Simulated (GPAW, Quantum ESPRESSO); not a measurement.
# O K-edge XANES of LaGaO3 (Pm-3m)

Do two independent programs agree on the O K edge of LaGaO3 (Pm-3m)? The same cell and functional are run with XSpectra and with GPAW.

Method: core-hole supercells, plane-wave PAW LDA, without spin-orbit coupling (first program; GPAW 26.7.0 follows as the second), in Quantum ESPRESSO 7.5.

## Step 1: The starting structure

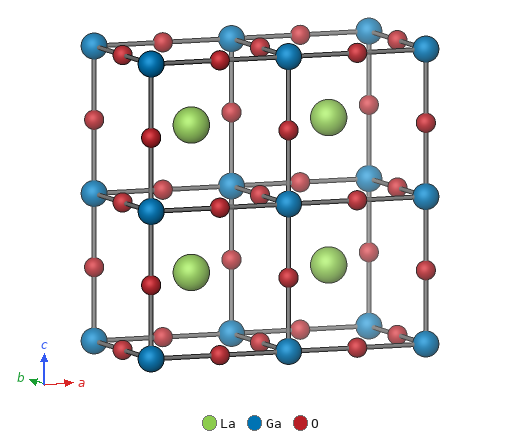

The starting structure, seen slightly off an axis (lanthanum green, gallium blue, oxygen red). 2×1×2 cells are drawn. Some periodic images of atoms are drawn too.

## Step 2: Ground state of the crystal (Quantum ESPRESSO)

The ground state comes first: it tells whether the system has a gap, which decides how the excited electron is treated.

The PAW data sets are made with ld1.x, with reconstruction data.

File scf.in:

```
&control
   calculation='scf', prefix='x', pseudo_dir='../pp', outdir='tmp', tprnfor=.true.
/
&system
   ibrav=0, nat=5, ntyp=4, nbnd=26
   ecutwfc=75, ecutrho=560
   occupations='smearing', smearing='mv', degauss=0.015
/
&electrons
   conv_thr=5.0e-08, electron_maxstep=120
   mixing_beta=0.5
/
ATOMIC_SPECIES
La 1.0 La.lda-spfn-kjpaw.UPF
Ga 1.0 Ga.lda-dnl-kjpaw.UPF
O3 1.0 O.lda-n-kjpaw.UPF
O 1.0 O.lda-n-kjpaw.UPF
CELL_PARAMETERS angstrom
  3.91345600 0.00000000 0.00000000
  0.00000000 3.91345600 0.00000000
  0.00000000 0.00000000 3.91345600
ATOMIC_POSITIONS crystal
La   0.50000000 0.50000000 0.50000000
Ga   0.00000000 0.00000000 0.00000000
O3   0.50000000 0.00000000 0.00000000
O    0.00000000 0.00000000 0.50000000
O    0.00000000 0.50000000 0.00000000
K_POINTS automatic
7 7 7 0 0 0
```

Run with:

```bash
$ OMP_NUM_THREADS=1 mpirun --oversubscribe --bind-to none -np 4 pw.x -nk 4 -in scf.in > scf.out
```

The log of the run:

```text
     [... banner and references ...]
using ibrav=0 with symmetry is DISCOURAGED, use correct ibrav instead

     G-vector sticks info
     --------------------

     Using Slab Decomposition

     bravais-lattice index     =            0
     lattice parameter (alat)  =       7.3954  a.u.
     unit-cell volume          =     404.4622 (a.u.)^3
     number of atoms/cell      =            5
     number of atomic types    =            4
     number of electrons       =        42.00
     number of Kohn-Sham states=           26
     kinetic-energy cutoff     =      75.0000  Ry
     charge density cutoff     =     560.0000  Ry
     scf convergence threshold =      5.0E-08
     mixing beta               =       0.5000
     number of iterations used =            8  plain     mixing
     Exchange-correlation= SLA  PZ   NOGX NOGC
                           (   1   1   0   0   0   0   0)

     celldm(1)=   7.395360  celldm(2)=   0.000000  celldm(3)=   0.000000
     celldm(4)=   0.000000  celldm(5)=   0.000000  celldm(6)=   0.000000

     crystal axes: (cart. coord. in units of alat)
               a(1) = (   1.000000   0.000000   0.000000 )
               a(2) = (   0.000000   1.000000   0.000000 )
               a(3) = (   0.000000   0.000000   1.000000 )

     reciprocal axes: (cart. coord. in units 2 pi/alat)
               b(1) = (  1.000000  0.000000  0.000000 )
               b(2) = (  0.000000  1.000000  0.000000 )
               b(3) = (  0.000000  0.000000  1.000000 )

     PseudoPot. #1 for La:     Pseudo is Projector augmented-wave + core cor, Zval = 11.0

     PseudoPot. #2 for Ga:     Pseudo is Projector augmented-wave + core cor, Zval = 13.0

     ../pp/O.lda-n-kjpaw.UPF
     Pseudo is Projector augmented-wave + core cor, Zval =  6.0
     Shape of augmentation charge: PSQ
     Using radial grid of 1095 points,  4 beta functions with:
                l(1) =   0
                l(2) =   0
                l(3) =   1
                l(4) =   1
     Q(r) pseudized with 0 coefficients

     ../pp/O.lda-n-kjpaw.UPF
     Pseudo is Projector augmented-wave + core cor, Zval =  6.0
     Shape of augmentation charge: PSQ
     Using radial grid of 1095 points,  4 beta functions with:
                l(1) =   0
                l(2) =   0
                l(3) =   1
                l(4) =   1
     Q(r) pseudized with 0 coefficients

     atomic species   valence    mass     pseudopotential
     La               11.00     1.00000     La( 1.00)
     Ga               13.00     1.00000     Ga( 1.00)
     O3                6.00     1.00000     O ( 1.00)
     O                 6.00     1.00000     O ( 1.00)

     16 Sym. Ops., with inversion, found

   Cartesian axes

     site n.     atom                  positions (alat units)
         1        La     tau(   1) = (   0.5000000   0.5000000   0.5000000  )
         2        Ga     tau(   2) = (   0.0000000   0.0000000   0.0000000  )
         3        O3     tau(   3) = (   0.5000000   0.0000000   0.0000000  )
         4        O      tau(   4) = (   0.0000000   0.0000000   0.5000000  )
         5        O      tau(   5) = (   0.0000000   0.5000000   0.0000000  )

     number of k points=    40  Marzari-Vanderbilt smearing, width (Ry)=  0.0150
                       cart. coord. in units 2pi/alat
        k(    1) = (   0.0000000   0.0000000   0.0000000), wk =   0.0058309
        k(    2) = (   0.0000000   0.0000000   0.1428571), wk =   0.0233236
        k(    3) = (   0.0000000   0.0000000   0.2857143), wk =   0.0233236
        k(    4) = (   0.0000000   0.0000000   0.4285714), wk =   0.0233236
        k(    5) = (   0.0000000   0.1428571   0.1428571), wk =   0.0233236
[...]
k(   38) = (   0.4285714   0.4285714   0.1428571), wk =   0.0932945
        k(   39) = (   0.4285714   0.2857143   0.2857143), wk =   0.0466472
        k(   40) = (   0.4285714   0.4285714   0.2857143), wk =   0.0932945

[...]
total energy              =    -840.39990947 Ry
     estimated scf accuracy    <       0.40909575 Ry

     iteration #  3     ecut=    75.00 Ry     beta= 0.50
     Davidson diagonalization with overlap
     ethr =  9.74E-04,  avg # of iterations =  2.0

     total energy              =    -840.41308099 Ry
     estimated scf accuracy    <       0.05970048 Ry

     iteration #  4     ecut=    75.00 Ry     beta= 0.50
     Davidson diagonalization with overlap
     ethr =  1.42E-04,  avg # of iterations =  5.2

     total energy              =    -840.46808047 Ry
     estimated scf accuracy    <       0.08937427 Ry

     iteration #  5     ecut=    75.00 Ry     beta= 0.50
     Davidson diagonalization with overlap
     ethr =  1.42E-04,  avg # of iterations =  1.6

     total energy              =    -840.45816301 Ry
     estimated scf accuracy    <       0.03201717 Ry

[...]
c_bands:  1 eigenvalues not converged
[...]
c_bands:  1 eigenvalues not converged
[...]
total energy              =    -840.47293976 Ry
[...]
iteration # 27     ecut=    75.00 Ry     beta= 0.50
     Davidson diagonalization with overlap
     ethr =  1.33E-10,  avg # of iterations =  5.6

     total energy              =    -840.47293966 Ry
     estimated scf accuracy    <       0.00000034 Ry

     iteration # 28     ecut=    75.00 Ry     beta= 0.50
     Davidson diagonalization with overlap
     ethr =  1.33E-10,  avg # of iterations =  5.3

     total energy              =    -840.47293967 Ry
     estimated scf accuracy    <       0.00000005 Ry

     iteration # 29     ecut=    75.00 Ry     beta= 0.50
     Davidson diagonalization with overlap
     ethr =  1.21E-10,  avg # of iterations =  6.0

     End of self-consistent calculation

          k = 0.0000 0.0000 0.0000 (  4385 PWs)   bands (ev):

   -19.7780  -6.7313  -5.3110  -5.3110  -3.2620  -3.2620  -3.2620  -1.4543
    -1.4543  -1.4543  -0.4246  -0.4246   6.5145   6.5145   6.5145   9.6773
     9.6773   9.6773  10.7022  10.7022  10.7022  14.2341  14.2341  14.2841
    15.0772  15.2719

          k = 0.0000 0.0000 0.1429 (  4449 PWs)   bands (ev):

   -19.7670  -6.7660  -5.3822  -5.3030  -3.2448  -3.2448  -3.0968  -1.4540
    -1.4533  -1.4533  -0.6156  -0.4221   6.4963   6.4963   6.6021   9.4209
[...]
15.0579  15.2425

          k = 0.0000 0.0000 0.2857 (  4432 PWs)   bands (ev):

[...]
15.1901  15.1903

          k = 0.0000 0.0000 0.4286 (  4428 PWs)   bands (ev):

[...]
15.1636  15.1636

          k = 0.0000 0.1429 0.1429 (  4435 PWs)   bands (ev):

[...]
15.1807  15.4124

[...]
k = 0.4286 0.4286 0.1429 (  4435 PWs)   bands (ev):

[...]
15.1286  15.1861

          k = 0.4286 0.2857 0.2857 (  4437 PWs)   bands (ev):

[...]
15.0664  15.1805

          k = 0.4286 0.4286 0.2857 (  4463 PWs)   bands (ev):

   -19.6466  -5.8797  -5.5998  -5.3906  -3.5508  -3.3163  -3.1538  -1.7639
    -1.5385  -1.4815  -1.4530  -1.4474   3.3896   8.2008   8.7997   8.8148
     9.5055  10.2200  10.4501  10.7364  10.8787  14.9237  14.9264  15.0244
    15.0875  15.2256

     the Fermi energy is    12.5754 ev

!    total energy              =    -840.47293968 Ry
     total all-electron energy =    -21306.077039 Ry
     estimated scf accuracy    <          1.9E-10 Ry
     smearing contrib. (-TS)   =       0.00000000 Ry
     internal energy E=F+TS    =    -840.47293968 Ry

     The total energy is F=E-TS. E is the sum of the following terms:
     one-electron contribution =    -111.56831671 Ry
     hartree contribution      =      94.94785021 Ry
     xc contribution           =    -137.17306088 Ry
     ewald contribution        =    -237.98673365 Ry
     one-center paw contrib.   =    -448.69267865 Ry

     convergence has been achieved in  29 iterations

     Forces acting on atoms (cartesian axes, Ry/au):

     atom    1 type  1   force =     0.00000000    0.00000000    0.00000000
     atom    2 type  2   force =     0.00000000    0.00000000    0.00000000
     atom    3 type  3   force =     0.00000000    0.00000000    0.00000000
     atom    4 type  4   force =     0.00000000    0.00000000    0.00000000
     atom    5 type  4   force =     0.00000000    0.00000000    0.00000000

     Total force =     0.000000     Total SCF correction =     0.000000

     XML data file, charge density, pseudopotentials, collected wavefunctions

=------------------------------------------------------------------------------=
   JOB DONE.
=------------------------------------------------------------------------------=
```

It took 94 s on 4 MPI ranks of Arm Neoverse V1, shared host; peak memory 0.34 GiB; 6.2 min of CPU time.

Absorbing atoms carry a label of their own (element plus a letter or digit), as the spectrum program needs them as separate species.

The mesh shows a gap of 3.34 eV, so the hole is first treated in a charged cell, without the excited electron.

## Step 3: Spectrum without a core hole, O atom 3 (Quantum ESPRESSO)

Without a hole the spectrum is the empty density of states of the right symmetry on the absorber, weighted by matrix elements. It needs only the small cell and serves as the baseline.

The absorber has 2 Ga at 1.96 Å (linear, site symmetry 4/mmm).

File xspectra.in:

```
&input_xspectra
   calculation='xanes_dipole', edge='K'
   prefix='x', outdir='tmp', xiabs=3, xe0=12.5637
   xonly_plot=.false., x_save_file='xanes.sav'
   xniter=3000, xcheck_conv=20, xerror=0.005
   xcoordcrys=.false., xepsilon(1)=1, xepsilon(2)=0, xepsilon(3)=0
/
&plot
   xnepoint=413, xemin=-10, xemax=45, terminator=.true., cut_occ_states=.true.
   xgamma=0.4
/
&pseudos
   filecore='../O.wfc'
/
&cut_occ
   cut_desmooth=0.1, cut_stepl=0.05, cut_stepu=0.05, cut_ierror=1e-5
/
6 6 6 0 0 0
```

Run with:

```bash
$ OMP_NUM_THREADS=1 mpirun --oversubscribe --bind-to none -np 4 xspectra.x -nk 4 -in xspectra.in > xspectra.out
```

The log of the run:

```text
     [... banner and references ...]
Reading input_file

     calculation: xanes_dipole

     xepsilon  [cartesian coordinates]:   1.000000   0.000000   0.000000

     xonly_plot: FALSE
        => complete calculation: Lanczos + spectrum plot

     filecore (core-wavefunction file): ../O.wfc

     main plot parameters:
        cut_occ_states: TRUE
        gamma_mode:  constant
        -> using xgamma [eV]:  0.40
        xemin [eV]: -10.00
        xemax [eV]:  45.00
        xnepoint:  413
        xe0 [eV]:  12.563700 (energy zero read in input file)

[...]
Results of STEP 1 successfully written in x_save_file
     x_save_file name:
     ->  xanes.sav
     x_save_file version:  2

     ... End STEP 1 ...

     ... Begin STEP 2 ...

     The spectrum is calculated using the following parameters:
        xe0 [eV]:   12.5637
        the occupied states are elimintate from the spectrum
        xemin [eV]: -10.00
        xemax [eV]:  45.00
        xnepoint:  413
        constant broadening parameter [eV]:    0.400
        Core level energy [eV]:  -543.1
         (from electron binding energy of neutral atoms in X-ray data booklet)

     Cross-section successfully written in xanes.dat

     ... End STEP 2 ...

                                END JOB XSpectra
```

It took 2 min on 4 MPI ranks; peak memory 0.3 GiB.

The O K spectrum, O atom 3, no core hole (energy from the lowest empty level; intensity scaled to a mean of 1 over the first 20 eV; the points at xe0, where the cut of filled states can leave a spike, are interpolated):

```tsv
E (eV)	intensity
-2.0	0.05
-0.5	0.10
1.0	0.61
2.5	1.14
4.0	2.14
5.5	0.79
7.0	0.74
8.5	1.18
10.0	1.68
11.5	1.47
13.0	1.19
14.5	0.53
16.0	0.35
17.5	0.66
19.0	0.81
20.5	0.48
22.0	0.44
23.5	0.40
25.0	0.59
26.5	0.37
28.0	0.52
29.5	0.73
31.0	0.87
```

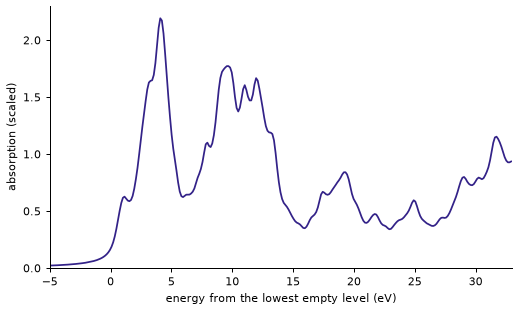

The O K edge, O atom 3, no core hole: main maxima at 4.1, 9.6 and 12.0 eV.

Main maxima below 24 eV (height): 4.1 eV (2.19), 9.6 eV (1.77), 11.0 eV (1.60), 12.0 eV (1.67), 19.3 eV (0.84) and 21.7 eV (0.47). A K edge sees empty p states on the absorber.

## Step 4: Another broadening

The final state's lifetime shortens with energy, so measured features broaden above the edge; the saved Lanczos coefficients are redrawn with a width that grows.

File xspectra_plot.in:

```
&input_xspectra
   calculation='xanes_dipole', edge='K'
   prefix='x', outdir='tmp', xiabs=3, xe0=12.5637
   xonly_plot=.true., x_save_file='xanes.sav'
   xniter=3000, xcheck_conv=20, xerror=0.005
   xcoordcrys=.false., xepsilon(1)=1, xepsilon(2)=0, xepsilon(3)=0
/
&plot
   xnepoint=413, xemin=-10, xemax=45, terminator=.true., cut_occ_states=.true.
   gamma_mode='variable', gamma_energy(1)=4, gamma_energy(2)=25, gamma_value(1)=0.3, gamma_value(2)=2.5
/
&pseudos
   filecore='../O.wfc'
/
&cut_occ
   cut_desmooth=0.1, cut_stepl=0.05, cut_stepu=0.05, cut_ierror=1e-5
/
6 6 6 0 0 0
```

Run with:

```bash
$ OMP_NUM_THREADS=1 xspectra.x -in xspectra_plot.in > xspectra_plot.out
```

The log of the run:

```text
     [... banner and references ...]
Reading input_file
     -------------------------------------------------------------------------

     calculation: xanes_dipole

     xonly_plot: TRUE
        => only the spectrum plot

     main plot parameters:
        cut_occ_states: TRUE
        gamma_mode:  variable
        -> first, constant up to point ( 4.00, 0.30) [eV]
        -> then, linear up to point (25.00, 2.50) [eV]
        -> finally, constant up to xemax
        xemin [eV]: -10.00
        xemax [eV]:  45.00
        xnepoint:  413
[...]
xemin [eV]: -10.00
        xemax [eV]:  45.00
        xnepoint:  413
        energy-dependent broadening parameter:
         -> first, constant up to point ( 4.00, 0.30) [eV]
         -> then, linear up to point (25.00, 2.50) [eV]
         -> finally, constant up to xemax
        Core level energy [eV]:  -543.1
         (from electron binding energy of neutral atoms in X-ray data booklet)

     Cross-section successfully written in xanes.dat

     -------------------------------------------------------------------------
                                END JOB XSpectra
     -------------------------------------------------------------------------
[key lines of the parts left out:]
Fermi level [eV]:  10.8932
```

It took 4.8 s on 1 MPI rank; peak memory 0.05 GiB.

With a Lorentzian half width 0.3 eV up to 4 eV, rising linearly to 2.5 eV at 25 eV (counted from xe0, 1.7 eV below the zero used here), the maxima are 1.0 eV (0.69), 4.1 eV (2.10) and 9.6 eV (1.48).

## Step 5: Reference energy of the supercell (Quantum ESPRESSO)

The photon energy needs a difference of total energies, so the cell and mesh of the coming hole run are first run without a hole.

File scf.in:

```
&control
   calculation='scf', prefix='x', pseudo_dir='../pp', outdir='tmp', tprnfor=.true.
/
&system
   ibrav=0, nat=10, ntyp=3, nbnd=46
   ecutwfc=75, ecutrho=560
   occupations='fixed'
/
&electrons
   conv_thr=1.0e-07, electron_maxstep=120
   mixing_beta=0.5
/
ATOMIC_SPECIES
La 1.0 La.lda-spfn-kjpaw.UPF
Ga 1.0 Ga.lda-dnl-kjpaw.UPF
O 1.0 O.lda-n-kjpaw.UPF
CELL_PARAMETERS angstrom
  3.91345600 0.00000000 3.91345600
  0.00000000 3.91345600 3.91345600
  -3.91345600 0.00000000 3.91345600
ATOMIC_POSITIONS crystal
La   0.25000000 0.50000000 0.75000000
La   0.75000000 0.50000000 0.25000000
Ga   0.00000000 0.00000000 0.00000000
Ga   0.50000000 0.00000000 0.50000000
O    0.25000000 0.00000000 0.75000000
O    0.75000000 0.00000000 0.25000000
O    0.25000000 0.00000000 0.25000000
O    0.75000000 0.00000000 0.75000000
O    0.75000000 0.50000000 0.75000000
O    0.25000000 0.50000000 0.25000000
K_POINTS automatic
5 5 5 0 0 0
```

Run with:

```bash
$ OMP_NUM_THREADS=1 mpirun --oversubscribe --bind-to none -np 4 pw.x -nk 4 -in scf.in > scf.out
```

The log of the run:

```text
     [... banner and references ...]
[banner, memory and clock lines left out]
Found identity + ( -0.5000  0.0000  0.5000) symmetry
     This is a supercell, fractional translations are disabled
     using ibrav=0 with symmetry is DISCOURAGED, use correct ibrav instead

     G-vector sticks info

     bravais-lattice index     =            0
     lattice parameter (alat)  =      10.4586  a.u.
     unit-cell volume          =     808.9245 (a.u.)^3
     number of atoms/cell      =           10
[...]
atom    2 type  1   force =    -0.00000000    0.00000000   -0.00000000
     atom    3 type  2   force =     0.00000000    0.00000000    0.00000000
[...]
atom    9 type  3   force =     0.00000000    0.00000008    0.00000000
     atom   10 type  3   force =     0.00000000   -0.00000008    0.00000000

     Total force =     0.000000     Total SCF correction =     0.000007
     SCF correction compared to forces is large: reduce conv_thr to get better values

     XML data file, charge density, pseudopotentials, collected wavefunctions
[key lines of the parts left out:]
!    total energy              =   -1680.94587443 Ry
convergence has been achieved in  37 iterations
```

Wall time 3.1 min (4 MPI ranks); peak memory 0.61 GiB; 12 min of CPU time.

Reference energy: -579767.892 eV with the cores included.

(Continued in part 2 of 4.)

[Banner, clock and machine lines of the logs are left out without a mark of their own.]

[Logs are printed without paths, hosts, clocks, repeated set-up lines and the standing remarks that a program may print on its own settings, such as how far it seeks lower states.]

[Hosts, paths, dates, database ids (printed as entryN), source tags and the programs' standing remarks are cut or masked in the printed files.]

[Lists of maxima count a maximum above −3 eV only where it reaches 4 % of the highest in the window and stands out from its surroundings by 2 % of it (1.5 % where it reaches 55 %); shoulders and weaker maxima are passed over, and of the rest the first, up to two pre-edge ones and the few strongest are named.]
